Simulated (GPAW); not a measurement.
Two runs on Mg2Ge (Fm-3m).

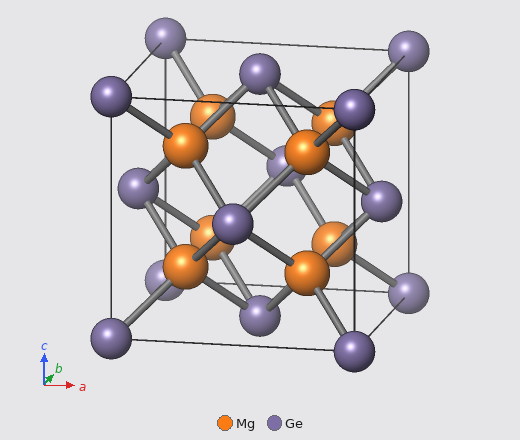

The structure (magnesium orange, germanium purple). Some periodic images of atoms are drawn too.

The database entry behind the starting cell differs from later determinations by our own check (0.1 to 0.3 % short, probably kX units), so it need not match the best structure at ambient conditions.

```xyz
3
Lattice="0.0000 3.1890 3.1890 3.1890 0.0000 3.1890 3.1890 3.1890 0.0000" Properties=species:S:1:pos:R:3 pbc="T T T"
Mg    1.5945    1.5945    1.5945
Mg    4.7835    4.7835    4.7835
Ge    0.0000    0.0000    0.0000
```

The cell and positions come from the Crystallography Open Database and are kept as given unless a step says otherwise.

The first (GPAW, G0W0 on LDA, PAW, 4×4×4 mesh, 270 bands, screening to 150 eV, Godby-Needs plasmon pole) moved the gap on the mesh from 0.11 eV to 0.42 eV.

**Question.** What gap does the second give (GPAW, G0W0 on LDA, PAW, 4×4×4 mesh, 270 bands, screening to 150 eV, multipole)?

0.44 eV, that is +0.01 eV from the first. These two treatments agree here; that need not hold for other pole counts or grids.

These stock PAW sets were not made for GW; the filled d or f shell of Ge lies in the frozen core, which bears on start and correction.

In the G0W0 run levels were corrected at 2 k points alone, so a gap called «on the mesh» is the least over those, and an edge elsewhere would be missed.

Measured cost of this study's runs, whether or not they are used above (GPAW, LDA, Mg2Ge, 3 atoms, k-mesh 4×4×4, cutoff 450 eV), all on 4 MPI ranks of Arm Neoverse V2, shared host:

| run | bands | screening cutoff | frequencies | wall time |
| --- | --- | --- | --- | --- |
| states at fixed density | 280 | – | – | 8.5 s |
| G0W0 | 270 | 150 eV | plasmon pole | 1.7 min |
| G0W0 | 270 | 150 eV | – | 3.9 min |

Each time is that of one step. Some steps read the files of earlier runs, which need not all be listed here.

[Paths, hosts, dates, memory and timing lines, banners, echoed tables and standing remarks are left out of the program output.]

[Logs are printed without paths, hosts, clocks, repeated set-up lines and the standing remarks that a program may print on its own settings, such as how far it seeks lower states.]

[Runs of the session that timed out or met a known fault of the program may be left out.]

[Hosts, paths, dates, database ids (printed as entryN), source tags and the programs' standing remarks are cut or masked in the printed files.]
